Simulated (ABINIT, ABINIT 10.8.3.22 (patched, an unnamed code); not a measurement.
**Li2O (Fm-3m): G0W0 on several meshes in ABINIT**

Wanted: mesh dependence and cost of G0W0 for Li2O (Fm-3m).

Calculated with ABINIT 10.8.3.22 (patched build); LDA and many-body steps on it, plane waves.

### 1. The starting structure

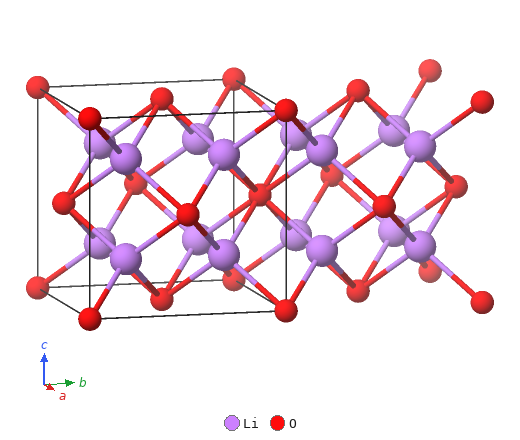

Start, viewed slightly off an axis; lithium purple, oxygen red. 1×2×1 cells are drawn. This picture shows the conventional cell, with its axes. Some periodic images of atoms are drawn too.

The cell and positions come from the Crystallography Open Database and are kept as given unless a step says otherwise.

### 2. Empty states on the mesh, 4×4×4 mesh, 85 bands

This step: ABINIT 10.8.3.22 (patched build); DFT, LDA, plane waves, norm-conserving pseudopotentials.

The sums over transitions need many empty states on a uniform mesh; this step solves for them.

File run.abi:

```
acell 3*1.0 Angstrom
rprim 
  0.000000000000 2.305000000000 2.305000000000
  2.305000000000 0.000000000000 2.305000000000
  2.305000000000 2.305000000000 0.000000000000
ntypat 2
znucl 3 8
natom 3
typat 1 1 2
xred 
  0.250000000000 0.250000000000 0.250000000000
  0.750000000000 0.750000000000 0.750000000000
  0.000000000000 0.000000000000 0.000000000000
pp_dirpath "pseudos"
pseudos "Li.upf, O.upf"
ecut 36
ngkpt 4 4 4
nshiftk 1
shiftk 0 0 0
kptopt 1
chksymbreak 0
iscf -2
irdden 1
istwfk *1
nband 85
nbdbuf 6
tolwfr 1e-09
nstep 60
prtvol 0
indata_prefix "in"
outdata_prefix "out"
tmpdata_prefix "tmp"
```

The run is started by

```bash
abinit run.abi > log
```

Numbers of over 12 decimals in the logs are rounded to 6 here.

What it wrote:

```text
.Version 10.8.3.22 of ABINIT. v10.8.2 released Aug 2026.

 Symmetries : space group Fm -3 m (#225); Bravais cF (face-center cubic)
[... echo of the input left out ...]
== DATASET  1 ==================================================================
-   mpi_nproc: 1, omp_nthreads: -1 (-1 if OMP is not activated)

--- !DatasetInfo
iteration_state: {dtset: 1, }
dimensions: {natom: 3, nkpt: 8, mband: 85, nsppol: 1, nspinor: 1, nspden: 1, mpw: 1724, }
cutoff_energies: {ecut:  36.0, pawecutdg:  -1.0, }
[...]
3.77646    3.77646    3.86416    3.86416    3.86416    4.15636    4.15636    4.15636
   4.18304    4.44255    4.44255    4.52876    4.52876    4.52876    4.53340    4.53340
   4.53340    4.59619    4.59619    4.59620    4.60237
 prteigrs : prtvol=0 or 1, do not print more k-points.

== END DATASET(S) ==============================================================
================================================================================

 -outvars: echo values of variables after computation  --------
            nband          85
             nkpt           8
          spgroup         225
 [... the other variables as echoed above ...]

 Calculation completed.
```

It took 22 s on 1 MPI rank of Intel Xeon Platinum 8375C at 2.90GHz (Ice Lake), shared host; peak memory 0.07 GiB.

This step gave:

* gap: 4.840 eV
* k of the valence top: 0, 0, 0
* k of the conduction bottom: 0.5, 0.5, 0
* least direct gap: 5.306 eV
* k points computed: 8
* lowest point of the top converged band, above the valence top: 109.9971 eV

On this mesh the gap is 4.840 eV.

The density comes from a self-consistent run that is not shown.

### 3. Screening, 4×4×4 mesh, 35 bands, screening to 141.5 eV

The RPA dielectric matrix is built and inverted for each q.

This step: RPA screening on LDA, plane waves, norm-conserving pseudopotentials.

run.abi, as its differences from that of step 2:

```diff
@@ -21,10 +21,11 @@
 chksymbreak 0
-iscf -2
-irdden 1
 istwfk *1
-nband 85
-nbdbuf 6
-tolwfr 1e-09
-nstep 60
-prtvol 0
+occopt 1
+irdwfk 1
+optdriver 3
+nband 35
+ecuteps 5.2
+inclvkb 2
+awtr 1
+symchi 1
 indata_prefix "in"
```

The run is started by

```bash
abinit run.abi > log
```

What it wrote:

```text
.Version 10.8.3.22 of ABINIT. v10.8.2 released Aug 2026.

 Symmetries : space group Fm -3 m (#225); Bravais cF (face-center cubic)
[... echo of the input left out ...]
== DATASET  1 ==================================================================
-   mpi_nproc: 1, omp_nthreads: -1 (-1 if OMP is not activated)

--- !DatasetInfo
iteration_state: {dtset: 1, }
dimensions: {natom: 3, nkpt: 8, mband: 35, nsppol: 1, nspinor: 1, nspden: 1, mpw: 1724, }
cutoff_energies: {ecut:  36.0, pawecutdg:  -1.0, }
electrons: {nelect:   1.20000000E+01, charge:   0.00000000E+00, occopt:   1.00000000E+00, tsmear:   1.00000000E-02, }

 SCREENING: Calculation of the susceptibility and dielectric matrices

 Based on a program developped by R.W. Godby, V. Olevano, G. Onida, and L. Reining.
 Incorporated in ABINIT by V. Olevano, G.-M. Rignanese, and M. Torrent.
.Using double precision arithmetic ; gwpc =  8

[... cell and pseudopotentials left out ...]
--------------------------------------------------------------------------------

 ==== K-mesh for the wavefunctions ====
 Number of points in the irreducible wedge :     8
[... list of points left out ...]
 Together with 48 symmetry operations and time-reversal symmetry
 yields    64 points in the full Brillouin Zone.

 ==== Q-mesh for the screening function ====
 Number of points in the irreducible wedge :     8
[... list of points left out ...]
 Together with 48 symmetry operations and time-reversal symmetry
 yields    64 points in the full Brillouin Zone.

 setmesh: FFT mesh size selected  =    24x   24x   24
          total number of points  =        13824

 vcoul_init : cutoff-mode = AUXILIARY_FUNCTION
 q-points for optical limit:   1
     1)      0.000010    0.000020    0.000030

- screening: taking advantage of time-reversal symmetry
- Maximum band index for partially occupied states nbvw = 6
- Remaining bands to be divided among processors   nbcw = 29
- Number of bands treated by each node ~29

 Number of electrons calculated from density =   12.0000; Expected =   12.0000
 average of density, n =  0.072601
 r_s =    1.4870
 omega_plasma =   25.9912 [eV]

 calculating chi0 at frequencies [eV] :
  1    0.000000E+00    0.000000E+00
  2    0.000000E+00    2.599121E+01

--------------------------------------------------------------------------------
  q-point number  1        q = ( 0.000000, 0.000000, 0.000000) [r.l.u.]
--------------------------------------------------------------------------------
[... chi0 elements left out ...]
 For q-point:  0.000010 0.000020 0.000030
  dielectric constant =   2.8325
  dielectric constant without local fields =   3.0831

  Average fulfillment of the sum rule on Im[epsilon] for q-point    1 :     48.61  [%]
[... wings left out ...]
  q-point number  2        q = ( 0.250000, 0.000000, 0.000000) [r.l.u.]
--------------------------------------------------------------------------------
[... chi0 elements left out ...]
  Average fulfillment of the sum rule on Im[epsilon] for q-point    2 :     68.05  [%]

 [... 6 further q-points ...]
```

Run time: 6.5 s. Hardware: 1 MPI rank; peak memory 0.13 GiB.

Numbers from this step:

```yaml
eps_infinity_with_local_fields_on_this_mesh_along_the_program_s_q_direction: 2.833
the_same_without_local_fields: 3.083
plasma_frequency: 25.99 eV
plane_waves_in_the_screening_matrix: 89
```

Local fields lower ε∞ by 8 %. On a Γ-centred mesh this coarse the value itself is usually too large, while a short band sum pulls it down.

### 4. 4×4×4

The self-energy is evaluated for the states that the input lists, and the levels follow from it, in one-shot runs by the linearised quasiparticle equation.

This step: G0W0 on LDA, plane waves, norm-conserving pseudopotentials.

run.abi, as its differences from that of step 3:

```diff
@@ -24,8 +24,17 @@
 irdwfk 1
-optdriver 3
+optdriver 4
 nband 35
+gwcalctyp 0
+ecutsigx 36
+symsigma 1
+nkptgw 2
+kptgw 
+  0.0000000000 0.0000000000 0.0000000000
+  0.5000000000 0.5000000000 0.0000000000
+bdgw 
+  4 10
+  5 9
 ecuteps 5.2
-inclvkb 2
-awtr 1
-symchi 1
+irdscr 1
+ppmodel 1
 indata_prefix "in"
```

The run is started by

```bash
abinit run.abi > log
```

What it wrote:

```text
.Version 10.8.3.22 of ABINIT. v10.8.2 released Aug 2026.

 Symmetries : space group Fm -3 m (#225); Bravais cF (face-center cubic)
[... echo of the input left out ...]
== DATASET  1 ==================================================================
-   mpi_nproc: 1, omp_nthreads: -1 (-1 if OMP is not activated)

--- !DatasetInfo
iteration_state: {dtset: 1, }
dimensions: {natom: 3, nkpt: 8, mband: 35, nsppol: 1, nspinor: 1, nspden: 1, mpw: 1724, }
cutoff_energies: {ecut:  36.0, pawecutdg:  -1.0, }
electrons: {nelect:   1.20000000E+01, charge:   0.00000000E+00, occopt:   1.00000000E+00, tsmear:   1.00000000E-02, }

 SIGMA: Calculation of the GW corrections

 Based on a program developped by R.W. Godby, V. Olevano, G. Onida, and L. Reining.
 Incorporated in ABINIT by V. Olevano, G.-M. Rignanese, and M. Torrent.
.Using double precision arithmetic ; gwpc =  8

[... cell and pseudopotentials left out ...]
--------------------------------------------------------------------------------

 ==== K-mesh for the wavefunctions ====
 Number of points in the irreducible wedge :     8
[... list of points left out ...]
 Together with 48 symmetry operations and time-reversal symmetry
 yields    64 points in the full Brillouin Zone.

 ==== Q-mesh for screening function ====
 Number of points in the irreducible wedge :     8
[... list of points left out ...]
 Together with 48 symmetry operations and time-reversal symmetry
 yields    64 points in the full Brillouin Zone.

 vcoul_init : cutoff-mode = AUXILIARY_FUNCTION
 q-points for optical limit:   1
     1)      0.000010    0.000020    0.000030
 setmesh: FFT mesh size selected  =    36x   36x   36
          total number of points  =        46656

 Number of electrons calculated from density =   12.0000; Expected =   12.0000
 average of density, n =  0.072601
 r_s =    1.4870
 omega_plasma =   25.9912 [eV]

 === KS Band Gaps ===
  >>>> For spin  1
   Minimum direct gap =   5.3066 [eV], located at k-point      :   0.0000  0.0000  0.0000
   Fundamental gap    =   4.8404 [eV], Top of valence bands at :   0.0000  0.0000  0.0000
                                       Bottom of conduction at :   0.5000  0.5000  0.0000
 SIGMA fundamental parameters:
 PLASMON POLE MODEL  1
 number of plane-waves for SigmaX                 1687
 number of plane-waves for SigmaC and W             89
 number of plane-waves for wavefunctions          1687
 number of bands                                    35
 number of independent spin polarizations            1
 number of spinorial components                      1
 number of k-points in IBZ                           8
 number of q-points in IBZ                           8
 number of symmetry operations                      48
 number of k-points in BZ                           64
 number of q-points in BZ                           64
 number of frequencies for dSigma/dE                 9
 frequency step for dSigma/dE [eV]                0.25
 number of omega for Sigma on real axis              0
 max omega for Sigma on real axis  [eV]           0.00
 zcut for avoiding poles [eV]                     0.10

 EPSILON^-1 parameters (SCR file):
 dimension of the eps^-1 matrix on file             89
 dimension of the eps^-1 matrix used                89
 number of plane-waves for wavefunctions          1687
 number of bands                                    35
 number of q-points in IBZ                           8
 number of frequencies                               2
 number of real frequencies                          1
 number of imag frequencies                          1

 matrix elements of self-energy operator (all in [eV])

 Perturbative Calculation

--- !SelfEnergy_ee
iteration_state: {dtset: 1, }
kpoint     : [   0.000,    0.000,    0.000, ]
spin       : 1
KS_gap     :    5.307
QP_gap     :    7.714
Delta_QP_KS:    2.408
data: !SigmaeeData |
     Band     E0 <VxcDFT>   SigX SigC(E0)      Z dSigC/dE  Sig(E)    E-E0       E
        4   0.575 -19.074 -24.686   4.251   0.790  -0.265 -20.149  -1.076  -0.500
        5   0.575 -19.074 -24.686   4.251   0.790  -0.265 -20.149  -1.076  -0.500
        6   0.575 -19.074 -24.686   4.251   0.790  -0.265 -20.149  -1.076  -0.500
        7   5.882 -10.964  -6.079  -3.312   0.847  -0.180  -9.632   1.332   7.214
        8  12.234  -9.780  -3.533  -3.784   0.858  -0.166  -7.667   2.113  14.347
        9  12.234  -9.780  -3.533  -3.784   0.858  -0.166  -7.667   2.113  14.347
[...]
--- !SelfEnergy_ee
iteration_state: {dtset: 1, }
kpoint     : [   0.500,    0.500,    0.000, ]
spin       : 1
KS_gap     :    6.272
QP_gap     :    8.888
Delta_QP_KS:    2.615
data: !SigmaeeData |
     Band     E0 <VxcDFT>   SigX SigC(E0)      Z dSigC/dE  Sig(E)    E-E0       E
[...]
7   5.416  -8.711  -3.876  -3.274   0.859  -0.164  -7.369   1.342   6.758
        8  13.891 -12.976  -5.959  -4.215   0.813  -0.230 -10.698   2.278  16.169
        9  13.891 -12.976  -5.959  -4.215   0.813  -0.230 -10.698   2.278  16.169

== END DATASET(S) ==============================================================
================================================================================

 -outvars: echo values of variables after computation  --------
           etotal      0.0000000000E+00
            nband          35
             nkpt           8
          spgroup         225
 [... the other variables as echoed above ...]

 Calculation completed.
```

Run time: 3.8 s. Hardware: 1 MPI rank; peak memory 0.14 GiB.

Numbers from this step:

```
G0W0 gap on the points computed              : 7.258 eV
starting gap on the mesh                     : 4.840 eV
k of the valence top                         : 0, 0, 0
k of the conduction bottom                   : 0.5, 0.5, 0
Z at the valence top                         : 0.79
Z at the conduction bottom                   : 0.859
least direct G0W0 gap on the computed points : 7.714 eV
```

The gap on the mesh goes from 4.84 eV to 7.26 eV, a correction of +2.42 eV.

### 5. Empty states on the mesh, 6×6×6 mesh, 39 bands

This step: DFT, LDA, plane waves, norm-conserving pseudopotentials.

run.abi, as its differences from that of step 4:

```diff
@@ -16,3 +16,3 @@
 ecut 36
-ngkpt 4 4 4
+ngkpt 6 6 6
 nshiftk 1
@@ -21,20 +21,10 @@
 chksymbreak 0
+iscf -2
+irdden 1
 istwfk *1
-occopt 1
-irdwfk 1
-optdriver 4
-nband 35
-gwcalctyp 0
-ecutsigx 36
-symsigma 1
-nkptgw 2
-kptgw 
-  0.0000000000 0.0000000000 0.0000000000
-  0.5000000000 0.5000000000 0.0000000000
-bdgw 
-  4 10
-  5 9
-ecuteps 5.2
-irdscr 1
-ppmodel 1
+nband 39
+nbdbuf 4
+tolwfr 1e-09
+nstep 60
+prtvol 0
 indata_prefix "in"
```

The run is started by

```bash
abinit run.abi > log
```

What it wrote:

```text
.Version 10.8.3.22 of ABINIT. v10.8.2 released Aug 2026.

 Symmetries : space group Fm -3 m (#225); Bravais cF (face-center cubic)
[... echo of the input left out ...]
== DATASET  1 ==================================================================
-   mpi_nproc: 1, omp_nthreads: -1 (-1 if OMP is not activated)

--- !DatasetInfo
iteration_state: {dtset: 1, }
dimensions: {natom: 3, nkpt: 16, mband: 39, nsppol: 1, nspinor: 1, nspden: 1, mpw: 1724, }
cutoff_energies: {ecut:  36.0, pawecutdg:  -1.0, }
[...]
1.03605    1.03605    1.04509    1.20495    1.72840    1.72840    1.72840    1.80955
   1.80955    1.86131    1.86131    1.86131    1.93558    1.93558    1.93558    2.15627
   2.15627    2.15627    2.17348    2.48567    2.48670    2.49227    2.49699
 prteigrs : prtvol=0 or 1, do not print more k-points.

== END DATASET(S) ==============================================================
================================================================================

 -outvars: echo values of variables after computation  --------
            nband          39
             nkpt          16
          spgroup         225
 [... the other variables as echoed above ...]

 Calculation completed.
```

The job ended after 14 s (1 MPI rank; peak memory 0.07 GiB).

This step gave:

* gap: 4.840 eV
* k of the valence top: 0, 0, 0
* k of the conduction bottom: 0.5, 0.5, 0
* least direct gap: 5.306 eV
* k points computed: 16
* lowest point of the top converged band, above the valence top: 56.5548 eV

On this mesh the gap is 4.840 eV.

(Part 1 of 2 ends here.)

[Paths, hosts, dates, memory and timing lines, banners, echoed tables and standing remarks are left out of the program output.]

[Logs are printed without paths, hosts, clocks, repeated set-up lines and the standing remarks that a program may print on its own settings, such as how far it seeks lower states.]

[Runs of the session that timed out or met a known fault of the program may be left out.]

[Hosts, paths, dates, database ids (printed as entryN), source tags and the programs' standing remarks are cut or masked in the printed files.]

[G0W0 gaps are taken among the corrected bands and points alone; a level outside them can change the order at an edge.]

[Where the unnamed code stands beside ABINIT at settings called matched, ABINIT's density can come from a denser mesh and the files from another edition; pairs whose starting gaps differed by over 0.03 eV were left out, so agreement reads better than it is.]
